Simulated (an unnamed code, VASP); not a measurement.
# Cross-check of AgI between VASP and the unnamed code

One calculation is typed for both programs; each brings its own data sets and cutoff. How far apart do they land? The cell comes out of the VASP series on this material, whose earlier steps may have relaxed, scaled or displaced it; both programs get it as it stands.

Main program and level: unnamed code; plane waves, with VASP 6.6.1 beside it; relaxation of cell and atoms at LDA and zone-centre phonons at LDA.

## 1. The starting structure

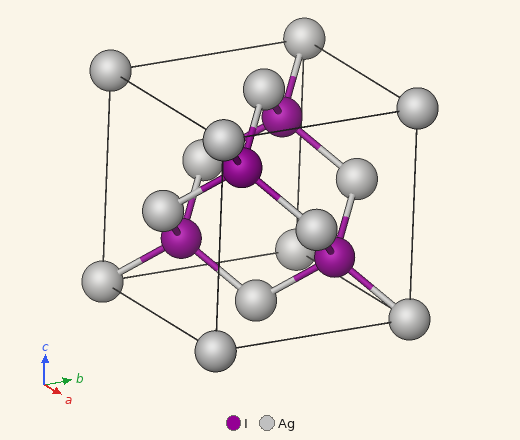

Start, viewed slightly off an axis; iodine purple, silver light grey. This picture shows the conventional cell, with its axes. Bonds to atoms that aren't drawn are left out. Some periodic images of atoms are drawn too.

## 2. VASP: relaxation of cell and atoms, LDA

The relaxed volume is the usual yardstick between codes: its relative difference is about their pressure difference at one cell divided by the bulk modulus.

Lines of VASP's logs that name or quote its potential files are left out.

The input, INCAR:

```
SYSTEM = AgI
PREC = Accurate
ENCUT = 500
EDIFF = 1E-07
NELM = 100
ISMEAR = 0
SIGMA = 0.03
LREAL = .FALSE.
ALGO = Normal
GGA = CA
NBANDS = 15
LASPH = .TRUE.
LORBIT = 11
LWAVE = .FALSE.
LCHARG = .FALSE.
KPAR = 4
IBRION = 2
NSW = 50
ISIF = 3
EDIFFG = -0.002
```

The input, POSCAR:

```
AgI
1.0
    0.0000000000      3.1743196745      3.1743196745
    3.1743196745      0.0000000000      3.1743196745
    3.1743196745      3.1743196745      0.0000000000
I Ag
1 1
Direct
    0.7500000000      0.7500000000      0.7500000000
    0.0000000000      0.0000000000      0.0000000000
```

The input, KPOINTS:

```
Automatic mesh
0
Gamma
6 6 6
0 0 0
```

PAW data sets: I and Ag (LDA family, release 64).

Command:

```
$ mpirun -np 4 vasp_std
```

Numbers of over 12 decimals in the logs are rounded to 6 here.

The log of the run:

```text
[banner, memory and clock lines left out]
running    4 mpi-ranks, on    1 nodes
 distrk:  each k-point on    1 cores,    4 groups
 distr:  one band on    1 cores,    1 groups

 POSCAR found type information on POSCAR I Ag
 POSCAR found :  2 types and       2 ions
 LDA part: xc-table for (Slater(with rela. corr.)+CA(PZ))
 , standard interpolation
 POSCAR, INCAR and KPOINTS ok, starting setup
 FFT: planning ... GRIDC
 FFT: planning ... GRID_SOFT
 FFT: planning ... GRID
 WAVECAR not read
 entering main loop
       N       E                     dE             d eps       ncg     rms          rms(c)
DAV:   1     0.873196112464E+02    0.87320E+02   -0.76102E+03   488   0.981E+02
DAV:   2    -0.309085524981E+01   -0.90410E+02   -0.85525E+02   557   0.203E+02
DAV:   3    -0.619890919805E+01   -0.31081E+01   -0.31013E+01   592   0.391E+01
DAV:   4    -0.624527137611E+01   -0.46362E-01   -0.46360E-01   699   0.456E+00
DAV:   5    -0.624537905034E+01   -0.10767E-03   -0.10767E-03   662   0.216E-01    0.631E+00
DAV:   6    -0.613055464382E+01    0.11482E+00   -0.35883E-01   522   0.843E+00    0.462E+00
DAV:   7    -0.612413160942E+01    0.64230E-02   -0.35764E-02   543   0.131E+00    0.197E+00
DAV:   8    -0.612172155592E+01    0.24101E-02   -0.15732E-03   585   0.321E-01    0.180E-01
DAV:   9    -0.612167831312E+01    0.43243E-04   -0.20245E-04   615   0.187E-01    0.416E-02
DAV:  10    -0.612168383772E+01   -0.55246E-05   -0.10474E-05   585   0.291E-02    0.196E-02
DAV:  11    -0.612168636926E+01   -0.25315E-05   -0.19630E-06   543   0.102E-02    0.277E-03
DAV:  12    -0.612168629533E+01    0.73928E-07   -0.34594E-07   571   0.669E-03
   1 F= -.61216863E+01 E0= -.61216863E+01  d E =-.612169E+01
 curvature:   0.00 expect dE= 0.000E+00 dE for cont linesearch  0.000E+00
 trial: gam= 0.00000 g(F)=  0.310E-48 g(S)=  0.521E-05 ort = 0.000E+00 (trialstep = 0.100E+01)
 search vector abs. value=  0.521E-05
 bond charge predicted
       N       E                     dE             d eps       ncg     rms          rms(c)
DAV:   1    -0.612176003045E+01   -0.73661E-04   -0.11034E-03   494   0.355E-01    0.571E-02
DAV:   2    -0.612169225596E+01    0.67774E-04   -0.19751E-04   487   0.190E-01    0.200E-02
DAV:   3    -0.612168847362E+01    0.37823E-05   -0.81803E-06   543   0.186E-02    0.131E-02
DAV:   4    -0.612168762344E+01    0.85017E-06   -0.22841E-06   551   0.107E-02    0.383E-03
DAV:   5    -0.612168759538E+01    0.28062E-07   -0.20216E-07   518   0.497E-03
   2 F= -.61216876E+01 E0= -.61216876E+01  d E =-.130005E-05
 trial-energy change:   -0.000001  1 .order   -0.000002   -0.000005    0.000002
 step:   0.6661(harm=  0.7567)  dis= 0.00000  next Energy=    -6.121688 (dE=-0.160E-05)
 reached required accuracy - stopping structural energy minimisation
```

OUTCAR, selected parts (step 2):

```text
ion  position               nearest neighbor table
   1  0.750  0.750  0.750-   2 2.75   2 2.75   2 2.75   2 2.75
   2  0.000  0.000  0.000-   1 2.75   1 2.75   1 2.75   1 2.75

  LATTYP: Found a face centered cubic cell.
 ALAT       =     6.3486393490

 Subroutine GETGRP returns: Found 24 space group operations
 (whereof 24 operations were pure point group operations)

The static configuration has the point symmetry T_d .

 Found     16 irreducible k-points:

   k-points           NKPTS =     16   k-points in BZ     NKDIM =     16   number of bands    NBANDS=     15

   dimension x,y,z NGX =    36 NGY =   36 NGZ =   36
   dimension x,y,z NGXF=    72 NGYF=   72 NGZF=   72

   ENCUT  =  500.0 eV  36.75 Ry    6.06 a.u.   8.18  8.18  8.18*2*pi/ulx,y,z

   NELECT =      18.0000    total number of electrons

 k-points in reciprocal lattice and weights: Automatic mesh
   0.00000000  0.00000000  0.00000000       0.005
   0.16666667  0.00000000  0.00000000       0.037
   0.33333333  0.00000000  0.00000000       0.037
   0.50000000  0.00000000  0.00000000       0.019
   0.16666667  0.16666667  0.00000000       0.028
   0.33333333  0.16666667  0.00000000       0.111
   0.50000000  0.16666667  0.00000000       0.111
  -0.33333333  0.16666667  0.00000000       0.111
  -0.16666667  0.16666667  0.00000000       0.056
[...]
-0.33333333  0.33333333  0.16666667       0.111
  -0.33333333  0.50000000  0.16666667       0.056

 average (electrostatic) potential at core
       1 -92.9143       2 -74.6130

 E-fermi :   3.9004

 k-point     1 :       0.0000    0.0000    0.0000
  band No.  band energies     occupation
    ...
      5       0.2638      2.00000
      6       0.2638      2.00000
      7       3.7045      2.00000
      8       3.7045      2.00000
      9       3.7045      2.00000
     10       4.7962      0.00000
     11       9.2162      0.00000
     12       9.2162      0.00000
     13       9.2162      0.00000
     14      12.4071      0.00000
    ...

 k-point     2 :       0.1667    0.0000    0.0000
  band No.  band energies     occupation
    ...
      5       0.2569      2.00000
      6       0.2569      2.00000
      7       2.5208      2.00000
      8       3.4862      2.00000
      9       3.4862      2.00000
     10       5.7653      0.00000
     11       8.9714      0.00000
     12       9.5215      0.00000
     13       9.5215      0.00000
     14      12.9202      0.00000
    ...

 k-point     3 :       0.3333    0.0000    0.0000
  band No.  band energies     occupation
    ...
      5       0.2710      2.00000
      6       0.2710      2.00000
      7       1.1065      2.00000
      8       3.0737      2.00000
      9       3.0737      2.00000
     10       6.2429      0.00000
     11       9.7774      0.00000
     12       9.7774      0.00000
     13       9.8627      0.00000
     14      12.5553      0.00000
    ...

  Total       -0.0027283     -0.0027283     -0.0027283      0.0000000     -0.0000000     -0.0000000
  in kB       -0.0682887     -0.0682887     -0.0682887      0.0000000     -0.0000000     -0.0000000
  external PRESSURE =      -0.0682887 kB  Pullay stress =       0.0000000 kB

  energy-cutoff  :      500.00
  volume of cell :       64.01
      direct lattice vectors                 reciprocal lattice vectors
     0.000000000  3.174969404  3.174969404    -0.157481833  0.157481833  0.157481833
     3.174969404  0.000000000  3.174969404     0.157481833 -0.157481833  0.157481833
     3.174969404  3.174969404  0.000000000     0.157481833  0.157481833 -0.157481833

 POSITION                                       TOTAL-FORCE (eV/Angst)
 -----------------------------------------------------------------------------------
      4.76245      4.76245      4.76245        -0.000000     -0.000000     -0.000000
      6.34994      6.34994      6.34994         0.000000      0.000000      0.000000
 -----------------------------------------------------------------------------------
    total drift:                               -0.000000     -0.000000      0.000000

  FREE ENERGIE OF THE ION-ELECTRON SYSTEM (eV)
  ---------------------------------------------------
  free  energy   TOTEN  =        -6.1216875954 eV

  energy  without entropy=       -6.1216875954  energy(sigma->0) =       -6.12168760

 reached required accuracy - stopping structural energy minimisation

 total charge
# of ion       s       p       d       tot
------------------------------------------
    1        1.502   2.757   0.044   4.302
    2        0.339   0.270   9.276   9.884
--------------------------------------------------
tot          1.841   3.026   9.319  14.186

[... 3 further parts left out ...]
```

CONTCAR:

```
AgI
   1.00000000000000
     0.0000000000000000    3.1749694042817138    3.1749694042817138
     3.1749694042817138    0.0000000000000000    3.1749694042817138
     3.1749694042817138    3.1749694042817138    0.0000000000000000
  I               Ag
     1     1
Direct
     0.7500000000000000    0.7500000000000000    0.7500000000000000
     1.0000000000000000    1.0000000000000000    1.0000000000000000
```

## 3. The unnamed code: relaxation of cell and atoms, LDA

The unnamed code runs on its default PAW (the set named soft_2) files.

The same cell, functional (in two slightly different forms), mesh and smearing now go to the unnamed code, which takes its cutoff from its data sets.

The input, input.yaml:

```yaml
crystal:
  lattice:
    - [0.0, 3.1743196745, 3.1743196745]
    - [3.1743196745, 0.0, 3.1743196745]
    - [3.1743196745, 3.1743196745, 0.0]
  atoms:
    - { symbol: I, position: [0.75, 0.75, 0.75] }
    - { symbol: Ag, position: [0.0, 0.0, 0.0] }
hamiltonian:
  xc: lda
  pseudopotentials: { kind: paw }
kpoints:
  mp_grid: { grid: [6, 6, 6] }
scf:
  occupations: { method: gaussian, width: 0.03 }
relax:
  f_tol: 0.01
  max_steps: 60
  cell: { stress_tol: 0.05 }
output:
  forces: true
  stress: true
```

Command:

```
$ dft run input.yaml --threads 4 --pin off --max-ram 9216MiB --backend cpu --events-out ev --progress --plain --runs-dir out
```

The log of the run:

```text
Engine: dft, aarch64-unknown-linux-gnu
Pseudopotentials: kind: paw
Pseudopotential: I, paw, valence charge 17, recommended cutoff 420 eV (normal), I.paw
Pseudopotential: Ag, paw, valence charge 19, recommended cutoff 420 eV (normal), Ag.paw
Functional definition: SPW92
  exchange = slater_x
  correlation = pw_c
Crystal: 2 atoms, lattice volume = 63.971 Å³
Basis set: ecut = 420 eV, 1243 PW (Γ)
Bands: 22, of which v1, the nominal top of the filled ones, is band 18 counted from 1 (17 counted from 0)
Symmetry: 24 space group operations
Space group: F-43m (ITA 216), of the structure as read, at distance tolerance 4.0e-5 Å
k-points: 16 of 216 (time reversal used)
Non-local potential: I, projectors of the file, l = 0: 2, l = 1: 2, l = 2: 2, l = 3: 2
Non-local potential: Ag, projectors of the file, l = 0: 3, l = 1: 2, l = 2: 2, l = 3: 1
PAW form: soft (Blöchl's): semilocal exchange-correlation on the pseudo side does not see the compensation charge
PAW frozen core: I, regenerated for the run's functional, and the local potential with it (the file was generated under x = pbe(κ = 0.804, μ = 0.219515), c = pbe(β = 0.066725))
PAW frozen core: Ag, regenerated for the run's functional, and the local potential with it (the file was generated under x = pbe(κ = 0.804, μ = 0.219515), c = pbe(β = 0.066725))
PAW one-centre angular grid: I, 590 points (default); XC on 64 Gauss nodes
PAW one-centre angular grid: Ag, 590 points (default); XC on 64 Gauss nodes
Initial density: superposition of atomic densities (neutral atoms: chi_scale 0, normalization atom), corrected by the library's trained network
Initial wavefunctions: pseudopotential atomic-orbital guess
Functional: x = slater, c = lda
SCF iter   1: F=—  HF=-14814.315021 eV  |F-HF|=—  |Δ(HF+E_count)|=         —  Δρ=7.35e-3  dr2=2.64e-2  ethr=1.77e-3  ⟨swp⟩=6.7  Hψ=1747  notcnv=0
preconditioner: auto → none  [insulator: Δε(μ)=0.983 eV  Ē_g=9.757 eV  σ=0.030 eV  W_gap=1.00  n_scr=14 (ndim 8)  ℏωp=19.7 eV  f_vac=0.194  D(μ)=0.00/eV (n_scr^D=0)  ε∞_Penn≈5.1]
SCF iter   2: F=—  HF=-14814.308603 eV  |F-HF|=—  |Δ(HF+E_count)|=   6.42e-3  Δρ=3.63e-3  dr2=5.61e-3  ethr=7.32e-5  ⟨swp⟩=2.8  Hψ=832  notcnv=0
SCF iter   3: F=—  HF=-14814.307235 eV  |F-HF|=—  |Δ(HF+E_count)|=   1.37e-3  Δρ=1.63e-3  dr2=7.44e-4  ethr=1.56e-5  ⟨swp⟩=2.0  Hψ=652  notcnv=0
SCF iter   4: F=—  HF=-14814.307133 eV  |F-HF|=—  |Δ(HF+E_count)|=   1.02e-4  Δρ=5.07e-4  dr2=6.99e-5  ethr=2.07e-6  ⟨swp⟩=2.1  Hψ=409  notcnv=0
SCF iter   5: F=—  HF=-14814.307135 eV  |F-HF|=—  |Δ(HF+E_count)|=   1.68e-6  Δρ=5.31e-5  dr2=1.32e-6  ethr=1.94e-7  ⟨swp⟩=2.0  Hψ=532  notcnv=0
SCF iter   6: F=—  HF=-14814.307135 eV  |F-HF|=—  |Δ(HF+E_count)|=   1.18e-7  Δρ=1.43e-5  dr2=1.13e-7  ethr=3.66e-9  ⟨swp⟩=2.0  Hψ=479  notcnv=0
SCF iter   7: F=-14814.307135 eV  HF=-14814.307135 eV  |F-HF|=1.03e-8  |Δ(HF+E_count)|=   2.71e-8  Δρ=4.44e-6  dr2=1.25e-8  ethr=2.78e-10  ⟨swp⟩=4.3  Hψ=1142  notcnv=0
SCF 1 converged in 7 iterations: F = -14814.307135 eV  dr2 = 1.25e-8
  greatest PAW one-centre occupation: 1.002 electrons in one spin orbital (limit 2), on the Ag atom at site 1 (counted from 0), in its partial waves of l = 0
relax step   1: F+E_penalty+E_count = -14814.30713495 eV  Δ(F+E_penalty+E_count) = +0.000e0 eV  max|allowed force component| = 5.089e-17 eV/Å  Δτ_max = 0.0000 Å  P = +0.004 GPa  Ω = 63.971 Å³  (7 SCF iters, dr2 threshold 1.00e-7 eV, accepted)
Initial density: handed on by an earlier stage of this run
Initial wavefunctions: pseudopotential atomic-orbital guess (no wavefunctions were taken with the density)
iter 1 solved again at ethr=4.18e-7 eV; its pass at ethr=3.10e-3 eV (dr2=1.50e-4 eV) is discarded
SCF iter   1: F=—  HF=-14814.307125 eV  |F-HF|=—  |Δ(HF+E_count)|=         —  Δρ=3.72e-6  dr2=8.78e-9  ethr=4.18e-7  ⟨swp⟩=3.2  Hψ=2635  notcnv=0
eigensolver tolerance schedule: the retry pair's looser diagonalisation over-reported the residual by 17124.04 of it (diagonalisation noise at an unbounded share of the residual, at the tolerance the schedule requests for it); recorded, not acted on — ethr = c·dr2/N_el stays at c = 1.0e-1
preconditioner: auto → none  [insulator: Δε(μ)=1.057 eV  Ē_g=9.829 eV  σ=0.030 eV  W_gap=1.00  n_scr=14 (ndim 8)  ℏωp=19.7 eV  f_vac=0.189  D(μ)=0.00/eV (n_scr^D=0)  ε∞_Penn≈5.0]
SCF iter   2: F=—  HF=-14814.307135 eV  |F-HF|=—  |Δ(HF+E_count)|=   1.03e-5  Δρ=1.58e-6  dr2=1.03e-9  ethr=2.44e-11  ⟨swp⟩=3.0  Hψ=769  notcnv=0
SCF iter   3: F=—  HF=-14814.307135 eV  |F-HF|=—  |Δ(HF+E_count)|=  2.33e-10  Δρ=7.93e-7  dr2=2.27e-10  ethr=2.86e-12  ⟨swp⟩=2.0  Hψ=478  notcnv=0
SCF iter   4: F=—  HF=-14814.307135 eV  |F-HF|=—  |Δ(HF+E_count)|=  3.27e-11  Δρ=2.74e-7  dr2=2.59e-11  ethr=1.00e-12  ⟨swp⟩=2.0  Hψ=454  notcnv=0
SCF iter   5: F=-14814.307135 eV  HF=-14814.307135 eV  |F-HF|=1.82e-12  |Δ(HF+E_count)|=  1.09e-11  Δρ=1.13e-7  dr2=4.49e-12  ethr=1.00e-12  ⟨swp⟩=5.8  Hψ=1448  notcnv=0
SCF 2 converged in 5 iterations: F = -14814.307135 eV  dr2 = 4.49e-12
relax step   2: F+E_penalty+E_count = -14814.30713496 eV  Δ(F+E_penalty+E_count) = -6.525e-9 eV  max|allowed force component| = 4.395e-17 eV/Å  Δτ_max = 0.0000 Å  P = +0.005 GPa  Ω = 63.971 Å³  stress off target by 4.62e-3 GPa  SCF on the basis re-selected at this cell (its energy is not comparable with the rows above)  (5 SCF iters)
basis re-selected at this cell: Δ(F+E_penalty+E_count) = -6.525e-9 eV, ΔP = +0.000 GPa vs the last step (what re-selecting the basis moved, of the pressure what is left beyond the Pulay correction that the steps carried, after the strain that the cell walked since its last selection, with what the two solves' SCF thresholds leave and, on support functions, any second-order correction that the steps lacked; it is no m [...]
SCF converged after 5 iterations
Free energy (F): -14814.307135 eV
Harris-Foulkes:  -14814.307135 eV  (|F-HF|=1.82e-12)
Internal energy: -14814.307135 eV  (E = F + TS)
E sigma→0 (E₀):  -14814.307135 eV
Fermi energy:    8.063143 eV
--- Per-component energies (eV) ---
  E_band       = -763.502845
  E_kinetic    = 718.903142
  E_local      = -5368.991927  (includes V_loc(G=0)·N_el)
  E_nonlocal   = 3.286138
  E_hartree    = 2541.152030
  E_xc         = -310.114367
  E_vxc        = -362.177913  (∫ρ·V_xc dr)
  E_paw        = -8432.820637  (= ΣΔE_a)
  E_vpaw       = -836.826610  (= ΣTr[D̂ρ^β])
  E_aug_tail   = 0.000339  (compensation charges beyond the density's cutoff)
  E_ewald      = -3967.227875
  E_core_change = 1.506023  (= ΣΔE_core)
  E_smearing   = -0.000000  (= −TS)
  E_closure    = 0.000000  (closes the sum)
  Σ components = -14814.307135   (vs F -14814.307135, Δ=0.00e0)
--- Forces (eV/Å), atoms counted from 1 ---
  atom   1  I      0.00000000    -0.00000000    -0.00000000
  atom   2  Ag    -0.00000000    -0.00000000    -0.00000000
  max |Σ_I F_I| component: 1.39e-17 eV/Å
--- Stress (GPa, compression-positive) ---
        0.004617       0.000000      -0.000000
       -0.000000       0.004617       0.000000
       -0.000000       0.000000       0.004617
  P = ⅓ Tr σ = 0.0046 GPa (0.046 kbar)
--- Relaxed structure (1 steps of the walk, 1 accepted, 1 SCFs on fresh bases) ---
  F+E_penalty+E_count = -14814.30713496 eV   max|allowed force component| = 4.395e-17 eV/Å   (the final SCF, on the basis selected at the relaxed cell)
  cell:  # Å, volume = 63.9708 Å³
    - [0.0, 3.1743196745, 3.1743196745]
    - [3.1743196745, 0.0, 3.1743196745]
    - [3.1743196745, 3.1743196745, 0.0]
  atoms:
    - { symbol: I, position: [0.75, 0.75, 0.75] }
    - { symbol: Ag, position: [0.0, 0.0, 0.0] }
```

Elapsed: 1.4 s, on 4 threads of Arm Neoverse V1, shared host; peak memory 0.34 GiB.

## 4. Differences

Known differences besides the PAW data sets themselves: the two LDA forms differ slightly; both relaxations stop at a tolerance, which leaves soft axes loose, and VASP keeps its plane-wave basis; the data sets hold 36 valence electrons in the unnamed code (default PAW (the set named soft_2) files) and 18 in VASP; the cutoff is 420 eV in the unnamed code and 500 eV in VASP; the unnamed code makes its cores anew for this functional, VASP keeps those of its LDA data sets; the unnamed code adds a Pulay correction to the stress that steers its cell, VASP none. Total energies have different zeros and are not compared.

The two programs side by side:

```
                                         quantity  unnamed  VASP  difference
                                      volume (Å³)   63.97  64.01     -0.06 %
edge a after relaxation, in the typed setting (Å)   4.489  4.490     -0.02 %
```

The walks stopped with 0.00 GPa left in the unnamed code and -0.01 GPa in VASP; each walk ends within a tolerance, so the volume difference is uncertain by about these residues over the bulk modulus, most in soft cells.

(Continued in part 2 of 2.)

[Lines on the potential files, build, host, timing and source positions are cut from VASP's logs without a mark.]

[Logs are printed without paths, hosts, clocks, repeated set-up lines and the standing remarks that a program may print on its own settings, such as how far it seeks lower states.]

[Hosts, paths, dates, database ids (printed as entryN), source tags and the programs' standing remarks are cut or masked in the printed files.]
